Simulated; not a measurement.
Single-point calculation, with input and output: LaPtSi$_{2}$

- system: LaPtSi$_{2}$ (Cmcm, 8 atoms in the cell)
- method: DFT PBEsol, scalar-relativistic, plane waves, PAW, no spin polarisation

The structure derives from a Materials Project entry. Figures and captions count atoms from 1; the log counts them from 0 in places.

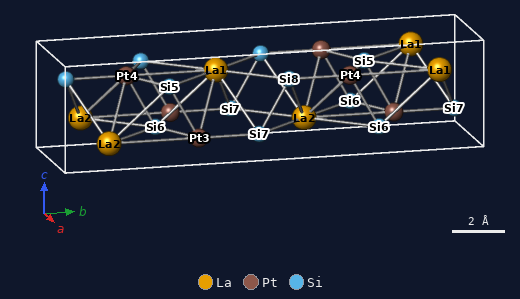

Fig. 1: The structure as given in the input (ball-and-stick view of the cell 2 times as large as that of the calculation, set on its symmetry axes, seen slightly off an axis; atoms are numbered from 1 in the order of the input). An atom can appear more than once, as a periodic image.

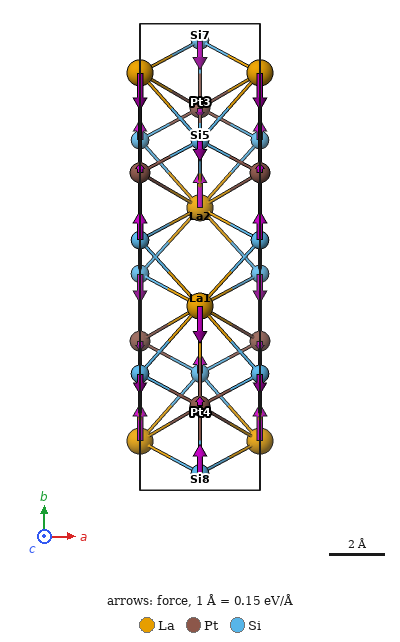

Fig. 2: Forces on the atoms as pink arrows (ball-and-stick view of the cell 2 times as large as that of the calculation, set on its symmetry axes, along the c axis; atoms are numbered from 1 in the order of the input). The largest act on La1, La2 (0.21 eV/Å); Si7, Si8 (0.16 eV/Å); Si5, Si6 (0.12 eV/Å). The geometry is not a stationary point of this energy.

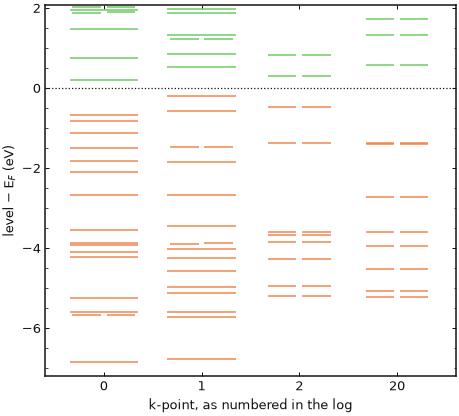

Fig. 3: Kohn–Sham levels near the Fermi level (dotted) at the few k-points that the log prints; levels within 0.02 eV of each other stand side by side. The system is metallic on the full mesh.

The input that produced these results follows, with the program's output.

**Input file**
```yaml
crystal:
  lattice:
    - [2.18205539, -8.48585617, 0.0]
    - [2.18205539, 8.48585617, 0.0]
    - [0.0, 0.0, 4.28754536]
  atoms:
    - { symbol: La, position: [0.10535266, 0.89464734, 0.75] }
    - { symbol: La, position: [0.89464734, 0.10535266, 0.25] }
    - { symbol: Pt, position: [0.680484485, 0.319515515, 0.25] }
    - { symbol: Pt, position: [0.319515515, 0.680484485, 0.75] }
    - { symbol: Si, position: [0.75043194, 0.24956806, 0.75] }
    - { symbol: Si, position: [0.24956806, 0.75043194, 0.25] }
    - { symbol: Si, position: [0.53601178, 0.46398822, 0.25] }
    - { symbol: Si, position: [0.46398822, 0.53601178, 0.75] }
basis:
  ecutwfc: 420
kpoints:
  mp_grid: { grid: [4, 4, 4] }
hamiltonian:
  xc: pbesol
scf:
  occupations: { method: gaussian, width: 0.1 }
output:
  forces: true
  stress: true
  eigenvalues: true
```

Run as:
```bash
dft run input.yaml --threads 8 --pin off --max-ram 14336MiB --backend cpu --events-out ev --progress --plain --runs-dir out
```

**Output**
```
basis.fft_grid_basis auto: the FFT boxes are laid along the combinations [[1, 1, 0], [0, 1, 0], [0, 0, 1]] of the cell's own vectors, 4.364, 8.762 and 4.288 Å long. The dense box has 30×60×30 points. Along the cell's own vectors, as sized, it would have 60×60×30, 2.00 times as many. Of the 8 symmetry operations that the crystal satisfies within crystal.symmetry.tolerance (time reversal apart; of a slab, those that keep its plane) the dense box along the cell's own vectors carries 8, and the one as laid loses 4 of those. basis.fft_grid_basis: typed keeps the cell's own vectors: state it where this run's energies or levels are differenced outside the engine with another run's, or held beside a run that keeps those vectors.
Engine: dft, aarch64-unknown-linux-gnu
Pseudopotentials: kind: paw
Pseudopotential: La, paw, valence charge 11, recommended cutoff 420 eV (normal), La.paw
Pseudopotential: Pt, paw, valence charge 18, recommended cutoff 420 eV (normal), Pt.paw
Pseudopotential: Si, paw, valence charge 4, recommended cutoff 420 eV (normal), Si.paw
Functional definition: PBEsol
  exchange = pbesol_x
  correlation = pbesol_c
Crystal: 8 atoms, lattice volume = 158.782 Å³
Basis set: ecut = 420 eV, 3097 PW (Γ), FFT grids on a1+a2, a2, a3, exchange–correlation on 60×120×60 points (8 copies of the dense FFT grid, shifted against one another)
Bands: 45, of which v1, the nominal top of the filled ones, is band 37 counted from 1 (36 counted from 0)
Symmetry: 8 space group operations
Space group: Cmcm (ITA 63), of the structure as read, at distance tolerance 5.4e-5 Å
k-points: 21 of 64
Non-local potential: La, projectors of the file, l = 0: 3, l = 1: 2, l = 2: 2, l = 3: 3
Non-local potential: Pt, projectors of the file, l = 0: 3, l = 1: 2, l = 2: 2, l = 3: 1
Non-local potential: Si, projectors of the file, l = 0: 2, l = 1: 2, l = 2: 2
PAW form: soft (Blöchl's): semilocal exchange-correlation on the pseudo side does not see the compensation charge
PAW frozen core: La, regenerated for the run's functional, and the local potential with it (the file was generated under x = pbe(κ = 0.804, μ = 0.2195149727645171), c = pbe(β = 0.06672455060314922))
PAW frozen core: Pt, regenerated for the run's functional, and the local potential with it (the file was generated under x = pbe(κ = 0.804, μ = 0.2195149727645171), c = pbe(β = 0.06672455060314922))
PAW frozen core: Si, regenerated for the run's functional, and the local potential with it (the file was generated under x = pbe(κ = 0.804, μ = 0.2195149727645171), c = pbe(β = 0.06672455060314922))
PAW one-centre angular grid: La, 590 points (default); XC on 64 Gauss nodes
PAW one-centre angular grid: Pt, 590 points (default); XC on 64 Gauss nodes
PAW one-centre angular grid: Si, 110 points (default); XC on 64 Gauss nodes
Initial density: superposition of atomic densities (neutral atoms: chi_scale 0, normalization atom), corrected by the library's trained network
Initial wavefunctions: pseudopotential atomic-orbital guess
Functional: x = pbesol(κ = 0.804, μ = 0.12345679012345678), c = pbesol(β = 0.046)
SCF iter   1: F=—  HF=-39584.917745 eV  |F-HF|=—  |Δ(HF+E_count)|=         —  Δρ=4.54e-3  dr2=4.64e-2  ethr=1.77e-3  ⟨swp⟩=7.0  Hψ=4014  notcnv=0
preconditioner: auto → Kerker (q_TF=auto, 2.402 Å⁻¹)  [metal: Δε(μ)=0.014 eV  Ē_g=8.615 eV  σ=0.100 eV  W_gap=0.08  n_scr=44 (ndim 8)  ℏωp=21.7 eV  f_vac=0.000  D(μ)=2.65/eV (n_scr^D=14)]
SCF iter   2: F=—  HF=-39584.910804 eV  |F-HF|=—  |Δ(HF+E_count)|=   6.94e-3  Δρ=2.68e-3  dr2=1.85e-2  ethr=6.26e-5  ⟨swp⟩=2.6  Hψ=1962  notcnv=0  defer=20
SCF iter   3: F=—  HF=-39584.906141 eV  |F-HF|=—  |Δ(HF+E_count)|=   4.66e-3  Δρ=5.53e-4  dr2=1.09e-3  ethr=2.50e-5  ⟨swp⟩=2.0  Hψ=1310  notcnv=0  defer=20
SCF iter   4: F=—  HF=-39584.905844 eV  |F-HF|=—  |Δ(HF+E_count)|=   2.97e-4  Δρ=2.51e-4  dr2=1.48e-4  ethr=1.47e-6  ⟨swp⟩=2.0  Hψ=1443  notcnv=0  defer=20
SCF iter   5: F=—  HF=-39584.905820 eV  |F-HF|=—  |Δ(HF+E_count)|=   2.41e-5  Δρ=1.06e-4  dr2=2.94e-5  ethr=1.99e-7  ⟨swp⟩=2.0  Hψ=1401  notcnv=0  defer=20
SCF iter   6: F=—  HF=-39584.905849 eV  |F-HF|=—  |Δ(HF+E_count)|=   2.92e-5  Δρ=2.55e-5  dr2=2.58e-6  ethr=3.97e-8  ⟨swp⟩=2.0  Hψ=1472  notcnv=0  defer=17
SCF iter   7: F=—  HF=-39584.905849 eV  |F-HF|=—  |Δ(HF+E_count)|=   2.12e-7  Δρ=5.64e-6  dr2=2.25e-7  ethr=3.48e-9  ⟨swp⟩=2.2  Hψ=1370  notcnv=0  defer=17
SCF iter   8: F=-39584.905849 eV  HF=-39584.905849 eV  |F-HF|=8.49e-9  |Δ(HF+E_count)|=   2.27e-8  Δρ=1.48e-6  dr2=1.07e-8  ethr=1.35e-10  ⟨swp⟩=12.0  Hψ=4619  notcnv=0
SCF 1 converged in 8 iterations: F = -39584.905849 eV  dr2 = 1.07e-8
  greatest PAW one-centre occupation: 1.000 electrons in one spin orbital (limit 2), on the Pt atom at site 3 (counted from 0), in its partial waves of l = 0
SCF converged after 8 iterations
Free energy (F): -39584.905849 eV
Harris-Foulkes:  -39584.905849 eV  (|F-HF|=8.49e-9)
Internal energy: -39584.892796 eV  (E = F + TS)
E sigma→0 (E₀):  -39584.899323 eV
Entropy (-TS):   -0.013052 eV (-1.632 meV/atom)
Fermi energy:    13.052689 eV
--- Per-component energies (eV) ---
  E_band       = -569.363423
  E_kinetic    = 1826.208485
  E_local      = -6603.046649  (includes V_loc(G=0)·N_el)
  E_nonlocal   = 694.686342
  E_hartree    = 2664.607302
  E_xc         = -1022.116872
  E_vxc        = -1094.621910  (∫ρ·V_xc dr)
  E_paw        = -31284.377387  (= ΣΔE_a)
  E_vpaw       = -721.803162  (= ΣTr[D̂ρ^β])
  E_aug_tail   = 0.000402  (compensation charges beyond the density's cutoff)
  E_ewald      = -5861.893644
  E_core_change = 1.039224  (= ΣΔE_core)
  E_smearing   = -0.013052  (= −TS)
  E_closure    = 0.000000  (closes the sum)
  Σ components = -39584.905849   (vs F -39584.905849, Δ=0.00e0)
--- Forces (eV/Å), atoms counted from 1 ---
  atom   1  La     0.00000000    -0.20708888     0.00000000
  atom   2  La     0.00000000     0.20708888     0.00000000
  atom   3  Pt     0.00000000    -0.05370686     0.00000000
  atom   4  Pt     0.00000000     0.05370686     0.00000000
  atom   5  Si     0.00000000    -0.11577249     0.00000000
  atom   6  Si     0.00000000     0.11577249     0.00000000
  atom   7  Si     0.00000000    -0.16355697     0.00000000
  atom   8  Si     0.00000000     0.16355697     0.00000000
  max |Σ_I F_I| component: 0.00e0 eV/Å
--- Stress (GPa, compression-positive) ---
       -3.842431       0.000000       0.000000
        0.000000      -5.060849       0.000000
        0.000000       0.000000      -3.300913
  P = ⅓ Tr σ = -4.0681 GPa (-40.681 kbar)
--- Band table (eV; the first three rows and the last of 21) ---
  k-point 0: bands = ["-85.9988", "-85.9988", "-40.1929", "-40.1897", "-40.1768", "-40.1765", "-40.1743", "-40.1741", "-19.1672", "-19.1452", "-3.2896", "-2.9160", "-2.8719", "-2.8241", "-2.8221", "-2.7547", "2.0788", "3.8431", "5.6009", "6.2028", "7.3708", "7.3735", "7.4513", "7.8152", "8.8257", "8.9690", "9.1342", "9.1907", "9.5079", "10.3736", "10.9674", "11.2429", "11.5513", "11.9188", "12.2308", "12.3891", "13.2525", "13.7927", "14.5294", "14.9347", "14.9533", "14.9939", "15.0759", "15.0805", "15.1785"]
  k-point 1: bands = ["-85.9988", "-85.9988", "-40.1924", "-40.1902", "-40.1766", "-40.1764", "-40.1749", "-40.1746", "-19.1562", "-19.1407", "-3.2041", "-3.0359", "-2.9453", "-2.8854", "-2.8529", "-2.8176", "2.6265", "4.1480", "5.0962", "6.2867", "7.3413", "7.4697", "7.9222", "8.0719", "8.4860", "8.7947", "9.0427", "9.1558", "9.1715", "9.6181", "10.3924", "11.2043", "11.5719", "11.5867", "12.4870", "12.8492", "13.5814", "13.8954", "14.2800", "14.2912", "14.3906", "14.9378", "15.0210", "15.2470", "15.3061"]
  k-point 2: bands = ["-85.9988", "-85.9988", "-40.1913", "-40.1913", "-40.1762", "-40.1762", "-40.1755", "-40.1755", "-19.1407", "-19.1407", "-3.1772", "-3.1772", "-2.9877", "-2.9877", "-2.8234", "-2.8234", "3.8567", "3.8567", "5.1312", "5.1312", "7.8665", "7.8665", "8.1130", "8.1130", "8.7795", "8.7795", "9.2021", "9.2021", "9.3864", "9.3864", "9.4660", "9.4660", "11.6906", "11.6906", "12.5786", "12.5786", "13.3544", "13.3544", "13.8908", "13.8908", "15.1480", "15.1480", "15.3057", "15.3057", "15.4237"]
  k-point 20: bands = ["-85.9988", "-85.9988", "-40.1913", "-40.1913", "-40.1762", "-40.1762", "-40.1755", "-40.1755", "-19.1407", "-19.1407", "-3.2173", "-3.2173", "-2.9443", "-2.9443", "-2.8233", "-2.8233", "3.8583", "3.8583", "5.1472", "5.1472", "7.8364", "7.8364", "7.9744", "7.9744", "8.5345", "8.5345", "9.1067", "9.1067", "9.4651", "9.4651", "10.3237", "10.3237", "11.6651", "11.6651", "11.6872", "11.6872", "13.6333", "13.6333", "14.3864", "14.3864", "14.7814", "14.7814", "15.3240", "15.3240", "15.4333"]
```

**Summary**

- outcome: converged
- space group (tolerance 0.01 Å): Cmcm (63)
- electrons treated: 74
- free energy: −39584.9058 eV
- Fermi energy: 13.053 eV
- gap on the k-point mesh: none (metallic)
- pressure: −4.07 GPa
- largest force (length of the vector): 0.207 eV/Å
- hardware: 8 threads of Arm Neoverse V1, 24 GiB of memory available, shared host
- wall time: 2.1 s (CPU time 14 s)
- peak memory: 0.75 GiB

**Remarks**

Spin–orbit coupling is left out, which matters for Pt.
